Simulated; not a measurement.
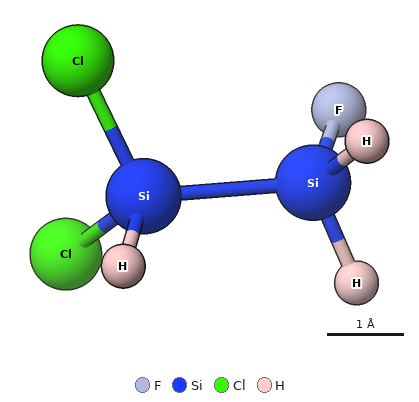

Fig. 1: The starting structure (ball-and-stick view, seen at a tilt).

## Si2H3Cl2F: geometry relaxation

Si2H3Cl2F, SMILES F[SiH2][SiH](Cl)Cl, computed with RKS PBE-D4/def2-SVP.

The geometry: force-field start. Figures and captions count atoms from 1; the log counts them from 0 in places.

## Log
```
Functional definition: PBE
  name "PBE"
  cite "Perdew, Burke & Ernzerhof, Phys. Rev. Lett. 77, 3865 (1996) doi:10.1103/PhysRevLett.77.3865"
  parent pbe
  parameter kappa = 0.804
  parameter beta = 0.06672455060314922
  exchange = pbe_x(kappa = kappa, mu = beta*pi^2/3)
  correlation = pbe_c(beta = beta)
1104 factors; their error is unknown
mean field evaluation 1: about -43532.1551 eV, gradient 3.1e1 eV
mean field evaluation 2: about -43528.2561 eV, gradient 6.1e1 eV
mean field evaluation 4: about -43533.9869 eV, gradient 1.2e0 eV
mean field evaluation 8: about -43533.9905 eV, gradient 3.4e-2 eV
mean field evaluation 16: about -43533.8968 eV, gradient 3.4e-5 eV
mean field -43533.89678192 eV, -1599.8411984004 hartree, gradient 3.4e-5 eV, S^2 0.000000; 0 other end points of the search recorded, 0 dependent functions left out
the calculation of the forces begins
reference -43533.89681566 eV, -1599.8411996405 hartree; 37, 37 occupied and 64, 64 virtual orbitals, 1104 factors
relax step   1: F+E_penalty+E_count = -43534.14892982 eV  Δ(F+E_penalty+E_count) = +0.000e0 eV  max|allowed force component| = 1.459e0 eV/Å  Δτ_max = 0.0000 Å  (25 SCF iters, accepted)
these checks for a lower state are left out or cut short: starts, cluster_reference, orbital_swaps, neighbouring_geometries, increment
1104 factors; their error is unknown
mean field -43534.00823901 eV, -1599.8452943731 hartree, gradient 1.3e-5 eV, S^2 0.000000; 0 other end points of the search recorded, 0 dependent functions left out
the calculation of the forces begins
reference -43534.00827295 eV, -1599.8452956203 hartree; 37, 37 occupied and 64, 64 virtual orbitals, 1104 factors
relax step   2: F+E_penalty+E_count = -43534.25881734 eV  Δ(F+E_penalty+E_count) = -1.099e-1 eV  max|allowed force component| = 6.851e-1 eV/Å  Δτ_max = 0.1799 Å  (28 SCF iters, accepted)
these checks for a lower state are left out or cut short: starts, cluster_reference, orbital_swaps, neighbouring_geometries, increment
1104 factors; their error is unknown
mean field -43534.03877530 eV, -1599.8464165609 hartree, gradient 1.3e-5 eV, S^2 0.000000; 0 other end points of the search recorded, 0 dependent functions left out
the calculation of the forces begins
reference -43534.03880920 eV, -1599.8464178067 hartree; 37, 37 occupied and 64, 64 virtual orbitals, 1104 factors
relax step   3: F+E_penalty+E_count = -43534.28831562 eV  Δ(F+E_penalty+E_count) = -2.950e-2 eV  max|allowed force component| = 3.117e-1 eV/Å  Δτ_max = 0.0648 Å  (28 SCF iters, accepted)
these checks for a lower state are left out or cut short: starts, cluster_reference, orbital_swaps, neighbouring_geometries, increment
1104 factors; their error is unknown
mean field evaluation 32: about -43534.1194 eV, gradient 2.4e0 eV
mean field -43534.04284503 eV, -1599.8465661209 hartree, gradient 1.4e-5 eV, S^2 0.000000; 0 other end points of the search recorded, 0 dependent functions left out
the calculation of the forces begins
reference -43534.04287893 eV, -1599.8465673667 hartree; 37, 37 occupied and 64, 64 virtual orbitals, 1104 factors
relax step   4: F+E_penalty+E_count = -43534.29321707 eV  Δ(F+E_penalty+E_count) = -4.901e-3 eV  max|allowed force component| = 7.532e-2 eV/Å  Δτ_max = 0.0513 Å  (27 SCF iters, accepted)
these checks for a lower state are left out or cut short: starts, cluster_reference, orbital_swaps, neighbouring_geometries, increment
1104 factors; their error is unknown
mean field -43534.04379729 eV, -1599.8466011158 hartree, gradient 1.1e-5 eV, S^2 0.000000; 0 other end points of the search recorded, 0 dependent functions left out
the calculation of the forces begins
reference -43534.04383118 eV, -1599.8466023611 hartree; 37, 37 occupied and 64, 64 virtual orbitals, 1104 factors
relax step   5: F+E_penalty+E_count = -43534.29443833 eV  Δ(F+E_penalty+E_count) = -1.221e-3 eV  max|allowed force component| = 3.658e-2 eV/Å  Δτ_max = 0.0091 Å  (29 SCF iters, accepted)
these checks for a lower state are left out or cut short: starts, cluster_reference, orbital_swaps, neighbouring_geometries, increment
1104 factors; their error is unknown
mean field -43534.04432773 eV, -1599.8466206088 hartree, gradient 1.0e-5 eV, S^2 0.000000; 0 other end points of the search recorded, 0 dependent functions left out
the calculation of the forces begins
reference -43534.04436156 eV, -1599.8466218521 hartree; 37, 37 occupied and 64, 64 virtual orbitals, 1104 factors
relax step   6: F+E_penalty+E_count = -43534.29586107 eV  Δ(F+E_penalty+E_count) = -1.423e-3 eV  max|allowed force component| = 2.415e-2 eV/Å  Δτ_max = 0.0344 Å  (28 SCF iters, accepted)
1104 factors; their error is unknown
mean field evaluation 64: about -43534.0443 eV, gradient 2.5e-2 eV
```

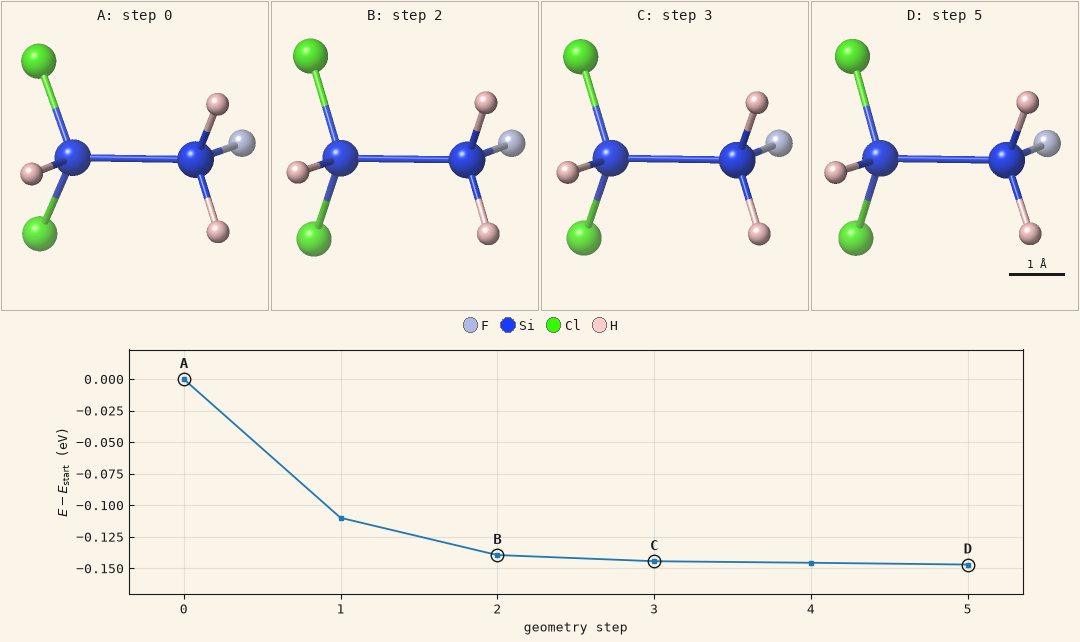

Fig. 2: Frames of the relaxation (ball-and-stick view, seen at a tilt) above the curves, on which the letters mark them (the first geometry is step 0 here and step 1 in the log).

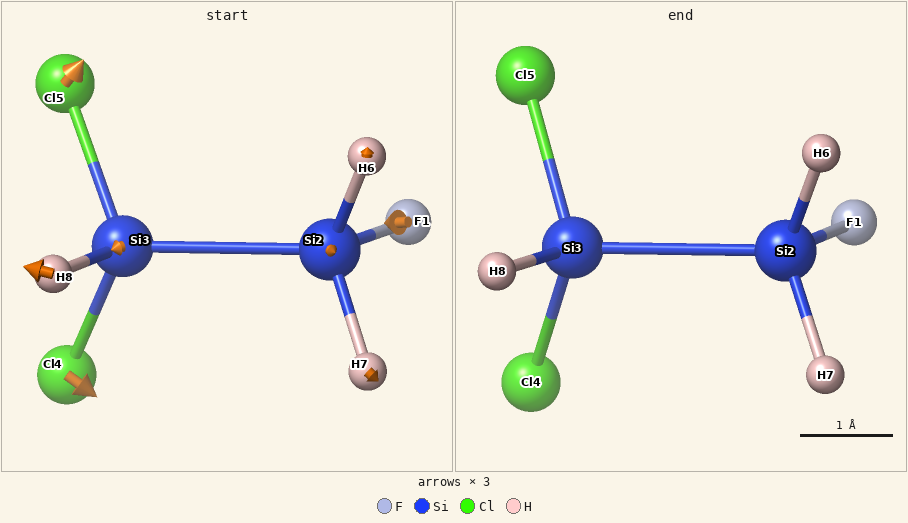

Fig. 3: Before (left) and after (right) the relaxation, at one scale (ball-and-stick view, seen at a tilt). The orange arrows give the displacements, magnified 3 times. Over 5 geometry steps the energy falls by 0.147 eV. The largest force component goes from 1.5 to 0.024 eV/Å. The largest move after the best rigid fit is that of Cl4, 0.14 Å. By element the largest moves are Cl 0.14 Å, F 0.13 Å, H 0.11 Å, Si 0.05 Å. Distances before and after: Si2–Si3 2.290 → 2.352 Å, Si3–Cl5 2.031 → 2.080 Å, F1–Si2 1.600 → 1.642 Å, Si3–Cl4 2.051 → 2.080 Å. Among the angles that change: Cl4–Si3–Cl5 104.7° → 110.2°, F1–Si2–Si3 112.7° → 107.7°, Si2–Si3–Cl4 113.2° → 108.4°. (Atoms are counted from 1 in the order of the input.)

```
mean field -43534.04432773 eV, -1599.8466206088 hartree, gradient 1.0e-5 eV, S^2 0.000000; 1 other end points of the search recorded, 0 dependent functions left out
the calculation of the forces begins
reference -43534.04436156 eV, -1599.8466218521 hartree; 37, 37 occupied and 64, 64 virtual orbitals, 1104 factors
Total energy: -43534.29589490 eV, -1599.8558655320 hartree
Atom 0 at    -2.027803     1.027562     0.020911 Å, force     0.020118    -0.002609     0.003519 eV/Å
Atom 1 at    -0.445624     1.061876     0.460410 Å, force    -0.024150     0.002656    -0.005191 eV/Å
Atom 2 at     0.557808    -0.916125    -0.323441 Å, force     0.002483    -0.011159    -0.005736 eV/Å
Atom 3 at     0.369987    -0.969854    -2.394207 Å, force    -0.008761    -0.001945     0.005107 eV/Å
Atom 4 at    -0.429915    -2.535675     0.529387 Å, force    -0.005358     0.004965    -0.006676 eV/Å
Atom 5 at    -0.360313     1.138745     1.959110 Å, force    -0.000921     0.002826     0.003268 eV/Å
Atom 6 at     0.204901     2.265043    -0.162860 Å, force    -0.000130     0.004678     0.001124 eV/Å
Atom 7 at     2.015858    -1.037072     0.010690 Å, force     0.016719     0.000588     0.004585 eV/Å
Dipole moment:     0.336144     0.205211     0.200306 e Å
```

## Trajectory as extended XYZ (Å, eV, eV/Å), 6 frames, from step=1 to step=6
```
8
Properties=species:S:1:pos:R:3:forces:R:3 step=1 energy=-43534.14893
F    -2.0132    1.1250    0.1025   -1.4592  -0.0816  -0.4637
Si   -0.4543    1.0322    0.4520    0.6781   0.5503   0.4655
Si    0.5109   -0.8972   -0.3162    0.8349  -0.1649  -0.2698
Cl    0.4054   -1.0971   -2.3549   -0.0461   0.2337  -0.6640
Cl   -0.3965   -2.5622    0.4120   -0.4411  -0.6907   0.6212
H    -0.3537    1.1500    1.9262    0.1771  -0.1236   0.4206
H     0.2104    2.2143   -0.1466    0.2859   0.2464  -0.2351
H     1.9759   -0.9305    0.0250   -0.0297   0.0305   0.1253
8
Properties=species:S:1:pos:R:3:forces:R:3 step=2 energy=-43534.25882
F    -2.0246    1.0539    0.0475   -0.6851   0.0675  -0.1683
Si   -0.4535    1.0465    0.4450    0.5597  -0.1469   0.1416
Si    0.5256   -0.9304   -0.3410   -0.0001   0.0963   0.0542
Cl    0.3887   -0.9352   -2.4316    0.0081  -0.1563   0.2979
Cl   -0.4325   -2.5529    0.5711    0.1258   0.1347  -0.2521
H    -0.3285    1.0849    1.9412    0.0045   0.0765   0.0313
H     0.2341    2.2158   -0.1952   -0.0066   0.0939   0.0200
H     1.9758   -0.9481    0.0629   -0.0063  -0.1656  -0.1246
8
Properties=species:S:1:pos:R:3:forces:R:3 step=3 energy=-43534.28832
F    -2.0563    1.0995    0.0593   -0.2235  -0.0539  -0.0961
Si   -0.4714    1.0548    0.4490    0.3117   0.0393   0.1266
Si    0.5426   -0.9211   -0.3298   -0.0081  -0.0753  -0.0427
Cl    0.4003   -0.9849   -2.4093   -0.0162  -0.0192   0.1028
Cl   -0.4095   -2.5653    0.5286    0.0257   0.0709  -0.0667
H    -0.3411    1.1158    1.9460   -0.0161   0.0050   0.0011
H     0.2182    2.2347   -0.1765   -0.0168   0.0212  -0.0104
H     2.0020   -0.9991    0.0327   -0.0568   0.0120  -0.0144
8
Properties=species:S:1:pos:R:3:forces:R:3 step=4 energy=-43534.29322
F    -2.0415    1.0554    0.0377   -0.0085   0.0199   0.0076
Si   -0.4560    1.0665    0.4608    0.0478  -0.0535  -0.0165
Si    0.5396   -0.9163   -0.3274    0.0753  -0.0342  -0.0018
Cl    0.3861   -0.9973   -2.4001   -0.0205   0.0300   0.0107
Cl   -0.4176   -2.5616    0.5103   -0.0168   0.0300   0.0127
H    -0.3422    1.1347    1.9591   -0.0279   0.0097  -0.0137
H     0.2180    2.2554   -0.1670   -0.0324   0.0049   0.0050
H     1.9984   -1.0023    0.0266   -0.0170  -0.0068  -0.0039
8
Properties=species:S:1:pos:R:3:forces:R:3 step=5 energy=-43534.29444
F    -2.0406    1.0531    0.0359    0.0213   0.0019   0.0066
Si   -0.4541    1.0627    0.4589    0.0123  -0.0193  -0.0088
Si    0.5455   -0.9183   -0.3271    0.0366  -0.0047   0.0065
Cl    0.3824   -0.9891   -2.3988   -0.0117   0.0137   0.0013
Cl   -0.4209   -2.5552    0.5153   -0.0115   0.0130   0.0067
H    -0.3451    1.1342    1.9571   -0.0202   0.0042  -0.0061
H     0.2144    2.2556   -0.1669   -0.0209   0.0027   0.0005
H     2.0034   -1.0086    0.0255   -0.0057  -0.0113  -0.0067
8
Properties=species:S:1:pos:R:3:forces:R:3 step=6 energy=-43534.29586
F    -2.0278    1.0276    0.0209    0.0201  -0.0026   0.0035
Si   -0.4456    1.0619    0.4604   -0.0242   0.0027  -0.0052
Si    0.5578   -0.9161   -0.3234    0.0025  -0.0112  -0.0057
Cl    0.3700   -0.9699   -2.3942   -0.0088  -0.0019   0.0051
Cl   -0.4299   -2.5357    0.5294   -0.0054   0.0050  -0.0067
H    -0.3603    1.1387    1.9591   -0.0009   0.0028   0.0033
H     0.2049    2.2650   -0.1629   -0.0001   0.0047   0.0011
H     2.0159   -1.0371    0.0107    0.0167   0.0006   0.0046
```

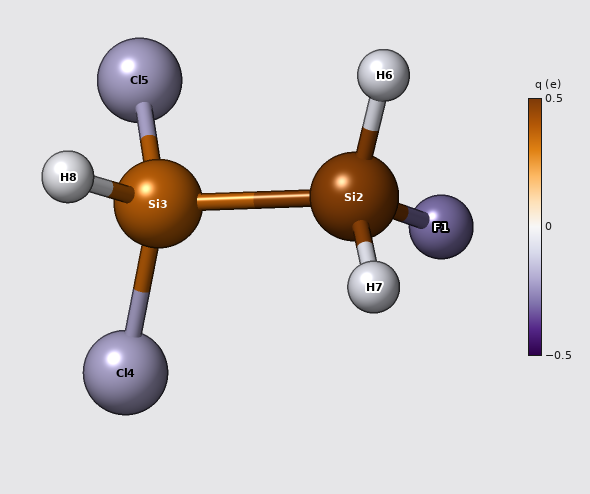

Fig. 4: Mulliken charges, as the colour of each atom (ball-and-stick view, seen at a tilt; atoms are numbered from 1 in the order of the input; Mulliken charges depend strongly on the basis). By element: F −0.30, Si +0.38 to +0.48, Cl −0.20 and H −0.06 to −0.03 e.

The run was set up as follows.

## Input file
```yaml
crystal:
  periodic: [false, false, false]
  atoms:
    - {symbol: F, position_ang: [-2.013200, 1.125000, 0.102500]}
    - {symbol: Si, position_ang: [-0.454300, 1.032200, 0.452000]}
    - {symbol: Si, position_ang: [0.510900, -0.897200, -0.316200]}
    - {symbol: Cl, position_ang: [0.405400, -1.097100, -2.354900]}
    - {symbol: Cl, position_ang: [-0.396500, -2.562200, 0.412000]}
    - {symbol: H, position_ang: [-0.353700, 1.150000, 1.926200]}
    - {symbol: H, position_ang: [0.210400, 2.214300, -0.146600]}
    - {symbol: H, position_ang: [1.975900, -0.930500, 0.025000]}
basis:
  gaussian: {orbitals: def2-SVP}
hamiltonian: {xc: pbe, dispersion: d4}
relax: {f_tol: 0.03, max_steps: 200}
```

Launched with:
```bash
dft run in.yaml --threads 4 --pin off --events-out ev --progress --plain --max-ram 10444MiB
```

## Summary

- outcome: converged
- total energy: −43534.2959 eV
- mean-field energy: −43534.0444 eV
- dispersion energy: −0.2515 eV
- SCF solution under orbital rotations: stable
- largest force (length of the vector) at the end: 0.025 eV/Å
- dipole moment: 2.12 D
- hardware: 4 threads of Arm Neoverse V1, 23 GiB of memory available, shared host
- wall time: 7 s (CPU time 26 s)
- peak memory: 0.13 GiB
